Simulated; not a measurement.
**Run report: YbS, field-gradient calculation**

The run: field-gradient calculation of YbS (Fm-3m, 2 atoms in the cell). Method and program: DFT PBE+U, scalar-relativistic, plane waves, PAW, Ueff = 6 eV on Yb f, no spin polarisation.

The structure derives from an entry of the Crystallography Open Database. Figures and captions count atoms from 1; the log counts them from 0 in places.

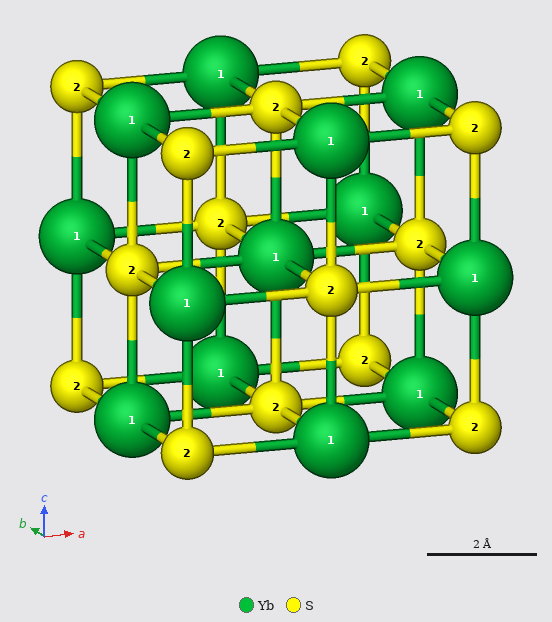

Figure 1. The structure as given in the input (ball-and-stick view of the cell 4 times as large as that of the calculation, set on its symmetry axes, seen slightly off an axis; atoms are numbered from 1 in the order of the input).

**The input**
```yaml
crystal:
  lattice:
    - [0.0, 2.8385, 2.8385]
    - [2.8385, 0.0, 2.8385]
    - [2.8385, 2.8385, 0.0]
  atoms:
    - { symbol: Yb, position: [0.5, 0.5, 0.5] }
    - { symbol: S, position: [0.0, 0.0, 0.0] }
basis:
  ecutwfc: 420
  ecutrho_ratio: 4
kpoints:
  mp_grid: { grid: [10, 10, 10] }
hamiltonian:
  xc: pbe
  hubbard: { sites: [{ species: Yb, l: f, u_eff: 6.0 }] }
scf:
  occupations: { method: gaussian, width: 0.05 }
output:
  forces: true
  stress: true
  eigenvalues: true
  populations: true
  hubbard: { sites: [{ species: Yb, l: f }] }
  efg:
    contact_densities: true
    quadrupole_moments_barn: { Yb: 2.8, S: -0.0694 }
```

Run on 2 threads of Intel Xeon @ 2.50GHz (Skylake/Cascade Lake), 189 GiB of memory available, shared host.

Launch command:
```bash
dft run input.yaml --threads 2 --pin off --max-ram 5120MiB --backend cpu --events-out ev --progress --plain --runs-dir out
```

**Output**
```
Yb: projections on atomic orbitals take those of the free atom [Kr 4d10] 4f14 5s2 5p6 5d0 6s2, of charge +0.00 (hamiltonian.pseudopotentials.projection_atoms); the dataset's partial waves leave at most 1.5e-4 of an orbital's norm unspanned inside its sphere
S: projections on atomic orbitals take those of the free atom [Ne] 3s2 3p4, of charge +0.00 (hamiltonian.pseudopotentials.projection_atoms); the dataset's partial waves leave at most 1.6e-7 of an orbital's norm unspanned inside its sphere
Yb: output.efg is read without spin–orbit coupling, which moves field gradients at and beside such atoms by some per cent and up to a factor of two; PAW files take it under magnetization.noncollinear and magnetization.spin_orbit
Engine: dft, x86_64-unknown-linux-gnu
Pseudopotentials: kind: paw
Pseudopotential: Yb, paw, valence charge 24, recommended cutoff 420 eV (normal), Yb.paw
Pseudopotential: S, paw, valence charge 6, recommended cutoff 420 eV (normal), S.paw
Functional definition: PBE
  parameter kappa = 0.804
  parameter beta = 0.06672455060314922
  exchange = pbe_x(kappa = kappa, mu = beta*pi^2/3)
  correlation = pbe_c(beta = beta)
Crystal: 2 atoms, lattice volume = 45.740 Å³
Basis set: ecut = 420 eV, 893 PW (Γ), exchange–correlation on 54×54×54 points (8 copies of the dense FFT grid, shifted against one another)
Bands: 19, of which v1, the nominal top of the filled ones, is band 15 counted from 1 (14 counted from 0)
Symmetry: 48 space group operations
Space group: Fm-3m (ITA 225), of the structure as read, at distance tolerance 3.6e-5 Å
k-points: 47 of 1000
Non-local potential: Yb, projectors of the file, l = 0: 3, l = 1: 2, l = 2: 2, l = 3: 3
Non-local potential: S, projectors of the file, l = 0: 2, l = 1: 2, l = 2: 2
PAW form: soft (Blöchl's): semilocal exchange-correlation on the pseudo side does not see the compensation charge
PAW one-centre angular grid: Yb, 590 points (default); XC on 64 Gauss nodes
PAW one-centre angular grid: S, 110 points (default); XC on 64 Gauss nodes
Initial density: superposition of atomic densities (chi_scale 0.1, normalization cell)
Initial wavefunctions: pseudopotential atomic-orbital guess
Functional: x = pbe(κ = 0.804, μ = 0.2195149727645171), c = pbe(β = 0.06672455060314922)
SCF iter   1: F=—  HF=-14701.302052 eV  |F-HF|=—  |Δ(HF+E_count)|=         —  Δρ=5.07e-2  dr2=1.32e0  ethr=3.10e-3  ⟨swp⟩=5.3  Hψ=4379  notcnv=0
preconditioner: auto → none  [insulator: Δε(μ)=1.832 eV  Ē_g=12.031 eV  σ=0.050 eV  W_gap=1.00  n_scr=14 (ndim 8)  ℏωp=29.1 eV  f_vac=0.000  D(μ)=0.00/eV (n_scr^D=0)  ε∞_Penn≈6.8]
SCF iter   2: F=—  HF=-14701.269595 eV  |F-HF|=—  |Δ(HF+E_count)|=   3.25e-2  Δρ=4.60e-2  dr2=7.06e-1  ethr=3.10e-3  ⟨swp⟩=3.4  Hψ=2445  notcnv=0  defer=1
SCF iter   3: F=—  HF=-14701.036928 eV  |F-HF|=—  |Δ(HF+E_count)|=   2.33e-1  Δρ=2.50e-2  dr2=2.48e-1  ethr=2.35e-3  ⟨swp⟩=3.0  Hψ=2346  notcnv=0
SCF iter   4: F=—  HF=-14700.992901 eV  |F-HF|=—  |Δ(HF+E_count)|=   4.40e-2  Δρ=1.14e-2  dr2=5.29e-2  ethr=8.27e-4  ⟨swp⟩=2.6  Hψ=1833  notcnv=0
SCF iter   5: F=—  HF=-14700.994379 eV  |F-HF|=—  |Δ(HF+E_count)|=   1.48e-3  Δρ=3.14e-3  dr2=3.70e-3  ethr=1.76e-4  ⟨swp⟩=3.0  Hψ=1928  notcnv=0
SCF iter   6: F=—  HF=-14700.993797 eV  |F-HF|=—  |Δ(HF+E_count)|=   5.82e-4  Δρ=1.90e-3  dr2=1.35e-3  ethr=1.23e-5  ⟨swp⟩=1.5  Hψ=1327  notcnv=0
SCF iter   7: F=—  HF=-14700.993471 eV  |F-HF|=—  |Δ(HF+E_count)|=   3.26e-4  Δρ=2.30e-4  dr2=1.71e-5  ethr=4.49e-6  ⟨swp⟩=2.2  Hψ=1547  notcnv=0
SCF iter   8: F=—  HF=-14700.993469 eV  |F-HF|=—  |Δ(HF+E_count)|=   1.17e-6  Δρ=3.63e-5  dr2=3.69e-7  ethr=5.69e-8  ⟨swp⟩=2.8  Hψ=1505  notcnv=0
SCF iter   9: F=-14700.993469 eV  HF=-14700.993469 eV  |F-HF|=8.09e-10  |Δ(HF+E_count)|=   8.94e-8  Δρ=2.28e-6  dr2=1.26e-9  ethr=3.33e-10  ⟨swp⟩=8.1  Hψ=5290  notcnv=0
SCF 1 converged in 9 iterations: F = -14700.993469 eV  dr2 = 1.26e-9
  greatest PAW one-centre occupation: 0.996 electrons in one spin orbital (limit 2), on the Yb atom at site 0 (counted from 0), in its partial waves of l = 0
```

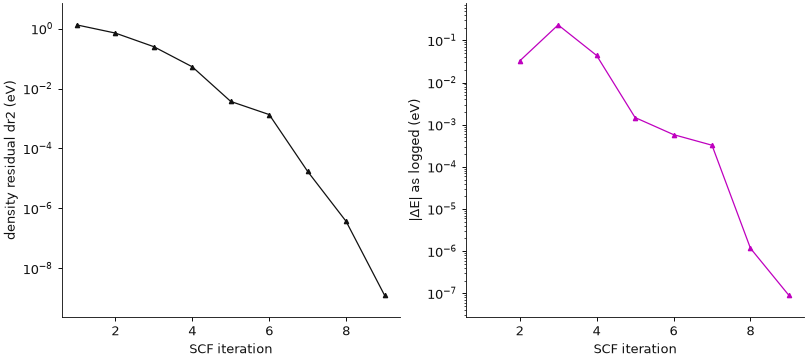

Figure 2. Convergence of the self-consistent field: density residual dr2 and size of the energy change against the SCF iteration. The residual falls at every step.

```
SCF converged after 9 iterations
Free energy (F): -14700.993469 eV
Harris-Foulkes:  -14700.993469 eV  (|F-HF|=8.09e-10)
Internal energy: -14700.993469 eV  (E = F + TS)
E sigma→0 (E₀):  -14700.993469 eV
Fermi energy:    11.128715 eV
--- Per-component energies (eV) ---
  E_band       = 38.090588
  E_kinetic    = 461.912015
  E_local      = -6367.612012  (includes V_loc(G=0)·N_el)
  E_nonlocal   = 590.793621
  E_hartree    = 2793.376044
  E_xc         = -261.107783
  E_vxc        = -291.776017  (∫ρ·V_xc dr)
  E_hubbard    = 0.152688  (on-site DFT+U / exact-exchange correction)
  E_vhub       = -41.541310  (the Hubbard potential's part of the band-sum identity)
  E_paw        = -7961.866627  (= ΣΔE_a)
  E_vpaw       = 99.559121  (= ΣTr[D̂ρ^β])
  E_aug_tail   = 0.000005  (compensation charges beyond the density's cutoff)
  E_ewald      = -3956.641420
  E_smearing   = -0.000000  (= −TS)
  E_closure    = 0.000000  (closes the sum)
  Σ components = -14700.993469   (vs F -14700.993469, Δ=0.00e0)
--- Forces (eV/Å), atoms counted from 1 ---
  atom   1  Yb     0.00000000    -0.00000000    -0.00000000
  atom   2  S     -0.00000000     0.00000000     0.00000000
  max |Σ_I F_I| component: 1.15e-28 eV/Å
--- Stress (GPa, compression-positive) ---
        1.028550      -0.000000      -0.000000
        0.000000       1.028550       0.000000
        0.000000       0.000000       1.028550
  P = ⅓ Tr σ = 1.0286 GPa (10.286 kbar)
--- PAW observables at the nuclei: V_zz in 10²¹ V/m², potentials from the cell's mean, atoms counted from 1 ---
  atom   1  Yb V_zz =    -0.000000   η = 0.0000   by run symmetry: forbidden   C_q = -0.0000 MHz
            electrostatic potential = -13561.652316 V   contact ρ = 6428850.910495 e/Å³
  atom   2  S  V_zz =    +0.000000   η = 0.0000   by run symmetry: forbidden   C_q = -0.0000 MHz
            electrostatic potential = -1637.646849 V   contact ρ = 19764.107321 e/Å³
--- Band table (eV; the first three rows and the last of 47) ---
  k-point 0: bands = ["-38.6985", "-11.2056", "-11.2056", "-11.2056", "-2.0897", "8.7657", "8.7657", "8.7657", "9.8166", "9.9620", "9.9620", "9.9620", "10.6542", "10.6542", "10.6542", "13.1335", "13.8455", "13.8455", "13.8455"]
  k-point 1: bands = ["-38.6979", "-11.2306", "-11.2076", "-11.2076", "-2.0005", "8.4535", "8.7055", "8.7055", "9.8221", "9.9501", "9.9501", "9.9623", "10.4142", "10.5121", "10.5121", "13.5441", "14.0526", "14.0526", "14.0677"]
  k-point 2: bands = ["-38.6964", "-11.2948", "-11.2127", "-11.2127", "-1.7597", "7.6773", "8.5354", "8.5354", "9.8342", "9.9211", "9.9211", "9.9632", "10.1498", "10.2516", "10.2516", "13.7879", "14.6046", "14.6046", "15.1804"]
  k-point 46: bands = ["-38.6904", "-11.3537", "-11.3191", "-11.2931", "-1.2614", "7.6012", "7.6084", "7.8984", "9.8834", "9.9067", "9.9098", "9.9398", "9.9398", "9.9425", "10.0515", "13.7784", "15.5853", "15.5885", "17.4933"]
Occupation matrices written to [file]
--- Löwdin populations: 2 sites ---
  site symbol       q [e]
     0     Yb     23.8115
     1      S      6.1522
  spilling = 0.001212 (of n_electrons = 30.000000)
--- Occupation matrices: 1 shell (run DFT+U table (all-electron-ortho-atomic); ε = 9.56e-5) ---
  Yb0 f_4F: site group Oh (m-3m)
  Yb0 f_4F -      Tr n = 6.9744  λ = 0.995 0.995 0.995 0.997 0.997 0.997 0.997  [3× z3 0.33 (T1u 1.00) T1u(1.00) | 4× z(x2-y2) 0.25 (T2u 0.75) T2u(0.75)]
  Tr n, λ and their labels are of the run-group-symmetrised matrices; stabiliser: 96 of 96 elements of G0×{1,Θ} (closed), max defect 5.5e-15 at τ = 2.0e-5
```

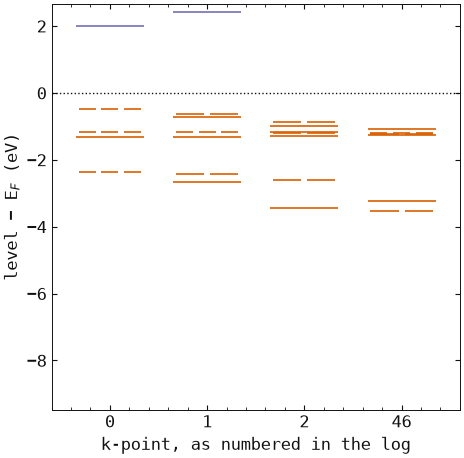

Figure 3. Kohn–Sham levels near the Fermi level (dotted) at the few k-points that the log prints; levels within 0.02 eV of each other stand side by side. Among these points the highest filled and lowest empty levels are 2.48 eV apart; the gap on the full mesh, 0.95 eV, has an edge at a point that isn't printed.

**Results in brief**

```json
{"quantity": "outcome", "value": "converged"}
{"quantity": "space group (tolerance 0.01 Å)", "value": "Fm-3m (225)"}
{"quantity": "electrons treated", "value": "30"}
{"quantity": "free energy", "value": "−14700.9935 eV"}
{"quantity": "Fermi energy", "value": "11.129 eV"}
{"quantity": "gap on the k-point mesh", "value": "0.95 eV"}
{"quantity": "pressure", "value": "1.03 GPa"}
{"quantity": "field gradient V_zz (10²¹ V/m²)", "value": "zero at all sites"}
{"quantity": "largest force (length of the vector)", "value": "under 0.001 eV/Å"}
{"quantity": "wall time", "value": "30 s (CPU time 19 s; the host was busy)"}
{"quantity": "peak memory", "value": "0.45 GiB"}
```

**Notes**

Warnings of the run: the field gradients leave out spin–orbit coupling. DFT+U on an f shell has many self-consistent states, and spin–orbit coupling is left out here.
